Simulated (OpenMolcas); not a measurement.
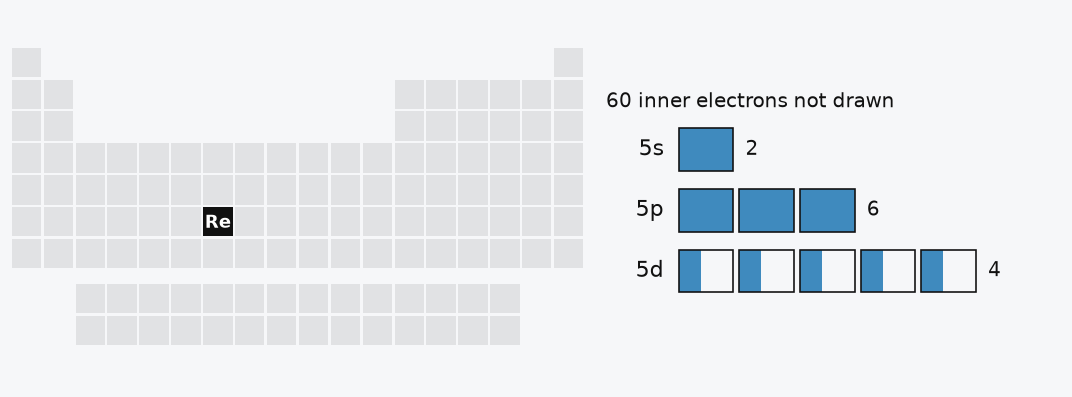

Left, the place of rhenium in the periodic table; right, the outer shells of the leading configuration of the lowest level: a box for each of the 2l + 1 orbitals, shaded by the share of the shell that is filled, with the electron count at the right.

# Run report: Re³⁺, multiconfigurational calculation (part 1 of 2)

System: Re³⁺.
Method: state-averaged CASSCF, active space 4 electrons in the shell 5d, basis ANO-RCC-VQZP, X2C scalar Hamiltonian, spin-orbit coupling by RASSI with atomic mean-field integrals (OpenMolcas).

## Summary

```
                                 quantity                                                                 value
                                  outcome                                                             converged
                             lowest level                                                               5d⁴ ⁵D₀
                      first excited level                                 5d⁴ ⁵D₁, 1,981 cm⁻¹ (measured: 3,084)
      energy of the lowest spin-free term                                                  −16688.37881 hartree
    energy of the lowest spin-orbit level                                                  −16688.41677 hartree
largest spread among components of a term                                                              0.0 cm⁻¹
                                 hardware  1 thread of Arm Neoverse V1, 24 GiB of memory available, shared host
                                wall time                                                                  24 s
```

## Notes

Against measured levels the run misses widely: 5d4 3H J = 4 comes out at 20,691 cm⁻¹ where 16,946 cm⁻¹ is measured. Without dynamic correlation the splittings between terms come out too large, often by 20 to 50 %. Limits: only configurations of the active space are included; spin-free states above about 26,000 cm⁻¹ are left out of the spin-orbit step.

## Input
```
&GATEWAY
Coord
1

Re 0.0 0.0 0.0
Basis=ANO-RCC-VQZP
Group=XYZ
NoMove
AngMom=0.0 0.0 0.0
AMFI
RX2C
&SEWARD
&RASSCF
FileOrb=start.orb
Symmetry=1
Spin=5
nActEl=4 0 0
Inactive=15 19
Ras2=5 0
CIRoot=5 5 1
SDav=5
CIMx=300
Iter=120 100
PrWF=0.3
OrbListing=Nothing
MaxOrb=0
Atom
>>> COPY $Project.JobIph JOB001
&RASSCF
FileOrb=start.orb
Symmetry=1
Spin=3
nActEl=4 0 0
Inactive=15 19
Ras2=5 0
CIRoot=45 45 1
SDav=45
CIMx=300
Iter=120 100
PrWF=0.3
OrbListing=Nothing
MaxOrb=0
Atom
CIOnly
>>> COPY $Project.JobIph JOB002
&RASSCF
FileOrb=start.orb
Symmetry=1
Spin=1
nActEl=4 0 0
Inactive=15 19
Ras2=5 0
CIRoot=50 50 1
SDav=50
CIMx=300
Iter=120 100
PrWF=0.3
OrbListing=Nothing
MaxOrb=0
Atom
CIOnly
>>> COPY $Project.JobIph JOB003
&RASSI
NrOfJobIphs=3 5 35 13
1 2 3 4 5
1 2 3 4 5 6 7 8 9 10 11 12 13 14 15 16 17 18 19 20 21 22 23 24 25 26 27
28 29 30 31 32 33 34 35
1 2 3 4 5 6 7 8 9 10 11 12 13
IphNames
JOB001
JOB002
JOB003
EJob
SpinOrbit
DIPRint=1.0
SOCoupling=1000.0
Subsets=2
MEES
Property=10
'ANGMOM' 1 'ANGMOM' 2 'ANGMOM' 3 'MLTPL  1' 1 'MLTPL  1' 2 'MLTPL  1' 3
'AMFI' 1 'AMFI' 2 'AMFI' 3 'MLTPL  2' 6
SOProperty=3
'ANGMOM' 1 'ANGMOM' 2 'ANGMOM' 3
```

The file start.orb holds starting orbitals from an earlier step. A driver script formed the levels outside the program, from RASSI's spin-orbit matrix and the active-space energies, averaged over the components of each term or state.

Launched with:
```bash
OMP_NUM_THREADS=1 MOLCAS_MEM=2252 MOLCAS_PROJECT=a pymolcas a.inp > a.log  # once for each step of the input, in one work folder
```

## Log (extracts)
```
--- SEWARD ---
Basis set label: RE.ANO-RCC...9S8P6D4F3G2H.

      Electronic valence basis set:
      ------------------
      Associated Effective Charge  75.000000 au
      Associated Actual Charge     75.000000 au
      Nuclear Model: Point charge

      Shell  nPrim  nBasis  Cartesian Spherical Contaminant
         s      24       9        X
         p      21       8        X
         d      15       6                 X
         f      11       4                 X
         g       4       3                 X
         h       2       2                 X
RX2C
                  Relativistic X2C integrals
                  Atomic mean-field integrals
--- RASSCF ---
Wave function specifications:
      -----------------------------

      Number of closed shell electrons          68
      Number of electrons in active shells       4
      Max number of holes in RAS1 space          0
      Max nr of electrons in RAS3 space          0
      Number of inactive orbitals               34
      Number of active orbitals                  5
      Number of secondary orbitals             101
      Spin quantum number                      2.0
      State symmetry                             1
Orbital specifications:
      -----------------------

      Symmetry species                           1   2
                                                ag  au
      Frozen orbitals                            0   0
      Inactive orbitals                         15  19
      Active orbitals                            5   0
      RAS1 orbitals                              0   0
      RAS2 orbitals                              5   0
      RAS3 orbitals                              0   0
      Secondary orbitals                        46  55
      Deleted orbitals                           0   0
      Number of basis functions                 66  74
      Number of CSFs                             5
      Number of root(s) required                 5
      Iter CI   SX   CI       RASSCF       Energy    max ROT     max BLB   max BLB  Level Ln srch  Step   QN
          iter iter root      energy       change     param      element    value   shift minimum  type update
 Nr of preliminary CI iterations:   1
      Total energies have been shifted. Add               -16000.00 au
        1   1   13    0  -688.24624136    0.00E+00   1.70E-01*   2  24 1  1.79E-01*  0.00   0.00    SX    NO
        2   1   13    0  -688.36244851   -1.16E-01*  2.58E-02   14  36 2 -1.46E-01*  0.00   0.00    SX    NO
        3   1   12    0  -688.36345334   -1.00E-03*  2.36E-02   16  38 2  1.56E-01*  0.00   0.00    SX    NO
        4   1   13    0  -688.36262106    8.32E-04*  2.08E-02   10  32 2 -1.59E-01*  0.00   0.00    SX    NO
        5   1   12    0  -688.36118457    1.44E-03*  1.33E-02   10  32 2  1.69E-01*  0.00   0.49    SX   YES
        6   1   12    0  -688.37723067   -1.60E-02*  2.97E-03   16  38 2 -4.97E-02*  0.00   0.77    QN   YES
        7   1    9    0  -688.37881154   -1.58E-03* -1.17E-04   16  45 2  4.77E-04*  0.00   1.00    QN   YES
        8   1    8    0  -688.37881183   -2.89E-07*  3.02E-05   19  25 2  8.12E-05   0.00   1.01    QN   YES
        9   1    5    0  -688.37881184   -9.25E-09   4.18E-06   19  25 2 -9.86E-06   0.00   0.91    QN   YES
      Convergence after  9 iterations
       10   1    5    0  -688.37881184   -2.29E-10   4.18E-06   15  22 1  6.90E-07   0.00   0.91    QN   YES
      Natural orbitals and occupation numbers for root  1
      sym 1:   1.000000   1.000000   1.000000  -0.000000   1.000000
      Natural orbitals and occupation numbers for root  2
      sym 1:   1.000000   1.000000   1.000000   1.000000   0.000000
      Natural orbitals and occupation numbers for root  3
      sym 1:   1.000000   1.000000   0.000000   1.000000   1.000000
::    RASSCF root number  1 Total energy: -16688.37881184
::    RASSCF root number  2 Total energy: -16688.37881184
::    RASSCF root number  3 Total energy: -16688.37881184
::    RASSCF root number  4 Total energy: -16688.37881184
::    RASSCF root number  5 Total energy: -16688.37881184
--- RASSCF ---
Wave function specifications:
      -----------------------------

      Number of closed shell electrons          68
      Number of electrons in active shells       4
      Max number of holes in RAS1 space          0
      Max nr of electrons in RAS3 space          0
      Number of inactive orbitals               34
      Number of active orbitals                  5
      Number of secondary orbitals             101
      Spin quantum number                      1.0
      State symmetry                             1
Orbital specifications:
      -----------------------

      Symmetry species                           1   2
                                                ag  au
      Frozen orbitals                            0   0
      Inactive orbitals                         15  19
      Active orbitals                            5   0
      RAS1 orbitals                              0   0
      RAS2 orbitals                              5   0
      RAS3 orbitals                              0   0
      Secondary orbitals                        46  55
      Deleted orbitals                           0   0
      Number of basis functions                 66  74
      Number of CSFs                            45
      Number of root(s) required                45
      Iter CI   SX   CI       RASSCF       Energy    max ROT     max BLB   max BLB  Level Ln srch  Step   QN
          iter iter root      energy       change     param      element    value   shift minimum  type update
 Nr of preliminary CI iterations:   1
        1   1    0    0-16688.26533148    0.00E+00   0.00E+00   16  35 1  9.89E-03*  0.00   0.00    SX    NO
      Natural orbitals and occupation numbers for root  1
      sym 1:   0.949051   1.091445   0.443313   0.833959   0.682231
      Natural orbitals and occupation numbers for root  2
      sym 1:   0.992977   1.053469   0.804028   0.730731   0.418795
      Natural orbitals and occupation numbers for root  3
      sym 1:   1.003585   0.867197   0.616263   1.041848   0.471107
::    RASSCF root number  1 Total energy: -16688.30367110
::    RASSCF root number  2 Total energy: -16688.30367110
::    RASSCF root number  3 Total energy: -16688.30367110
::    RASSCF root number  4 Total energy: -16688.30367110
::    RASSCF root number  5 Total energy: -16688.30367110
::    RASSCF root number  6 Total energy: -16688.30367110
::    RASSCF root number  7 Total energy: -16688.30367110
::    RASSCF root number  8 Total energy: -16688.30367110
::    RASSCF root number  9 Total energy: -16688.30367110
::    RASSCF root number 10 Total energy: -16688.30367110
::    RASSCF root number 11 Total energy: -16688.30367110
::    RASSCF root number 12 Total energy: -16688.29403951
::    RASSCF root number 13 Total energy: -16688.29403951
::    RASSCF root number 14 Total energy: -16688.29403951
::    RASSCF root number 15 Total energy: -16688.29240152
::    RASSCF root number 16 Total energy: -16688.29240152
::    RASSCF root number 17 Total energy: -16688.29240152
::    RASSCF root number 18 Total energy: -16688.29240152
::    RASSCF root number 19 Total energy: -16688.29240152
::    RASSCF root number 20 Total energy: -16688.29240152
::    RASSCF root number 21 Total energy: -16688.29240152
::    RASSCF root number 22 Total energy: -16688.28523098
::    RASSCF root number 23 Total energy: -16688.28523098
::    RASSCF root number 24 Total energy: -16688.28523098
::    RASSCF root number 25 Total energy: -16688.28523098
::    RASSCF root number 26 Total energy: -16688.28523098
::    RASSCF root number 27 Total energy: -16688.28523098
::    RASSCF root number 28 Total energy: -16688.28523098
::    RASSCF root number 29 Total energy: -16688.28523098
::    RASSCF root number 30 Total energy: -16688.28523098
--- RASSCF ---
Wave function specifications:
      -----------------------------

      Number of closed shell electrons          68
      Number of electrons in active shells       4
      Max number of holes in RAS1 space          0
      Max nr of electrons in RAS3 space          0
      Number of inactive orbitals               34
      Number of active orbitals                  5
      Number of secondary orbitals             101
      Spin quantum number                      0.0
      State symmetry                             1
Orbital specifications:
      -----------------------

      Symmetry species                           1   2
                                                ag  au
      Frozen orbitals                            0   0
      Inactive orbitals                         15  19
      Active orbitals                            5   0
      RAS1 orbitals                              0   0
      RAS2 orbitals                              5   0
      RAS3 orbitals                              0   0
      Secondary orbitals                        46  55
      Deleted orbitals                           0   0
      Number of basis functions                 66  74
      Number of CSFs                            50
      Number of root(s) required                50
      Iter CI   SX   CI       RASSCF       Energy    max ROT     max BLB   max BLB  Level Ln srch  Step   QN
          iter iter root      energy       change     param      element    value   shift minimum  type update
 Nr of preliminary CI iterations:   1
        1   1    0    0-16688.20859130    0.00E+00   0.00E+00   16  35 1  1.48E-02*  0.00   0.00    SX    NO
      Natural orbitals and occupation numbers for root  1
      sym 1:   0.658359   1.117674   0.362408   0.842043   1.019517
      Natural orbitals and occupation numbers for root  2
      sym 1:   0.712235   0.279580   1.116965   0.883572   1.007648
      Natural orbitals and occupation numbers for root  3
      sym 1:   1.159138   0.709826   0.251038   1.051112   0.828887
::    RASSCF root number  1 Total energy: -16688.26610072
::    RASSCF root number  2 Total energy: -16688.26610072
::    RASSCF root number  3 Total energy: -16688.26610072
::    RASSCF root number  4 Total energy: -16688.26610072
::    RASSCF root number  5 Total energy: -16688.26610072
::    RASSCF root number  6 Total energy: -16688.26610072
::    RASSCF root number  7 Total energy: -16688.26610072
::    RASSCF root number  8 Total energy: -16688.26610072
::    RASSCF root number  9 Total energy: -16688.26610072
::    RASSCF root number 10 Total energy: -16688.26610072
::    RASSCF root number 11 Total energy: -16688.26610072
::    RASSCF root number 12 Total energy: -16688.26610072
::    RASSCF root number 13 Total energy: -16688.26610072
::    RASSCF root number 14 Total energy: -16688.25904628
::    RASSCF root number 15 Total energy: -16688.25904628
::    RASSCF root number 16 Total energy: -16688.25904628
::    RASSCF root number 17 Total energy: -16688.25904628
::    RASSCF root number 18 Total energy: -16688.25904628
::    RASSCF root number 19 Total energy: -16688.25904628
::    RASSCF root number 20 Total energy: -16688.25904628
::    RASSCF root number 21 Total energy: -16688.25904628
::    RASSCF root number 22 Total energy: -16688.25904628
::    RASSCF root number 23 Total energy: -16688.23972114
::    RASSCF root number 24 Total energy: -16688.23189655
::    RASSCF root number 25 Total energy: -16688.23189655
::    RASSCF root number 26 Total energy: -16688.23189655
::    RASSCF root number 27 Total energy: -16688.23189655
::    RASSCF root number 28 Total energy: -16688.23189655
::    RASSCF root number 29 Total energy: -16688.21078039
::    RASSCF root number 30 Total energy: -16688.21078039
```

(Continued in part 2.)
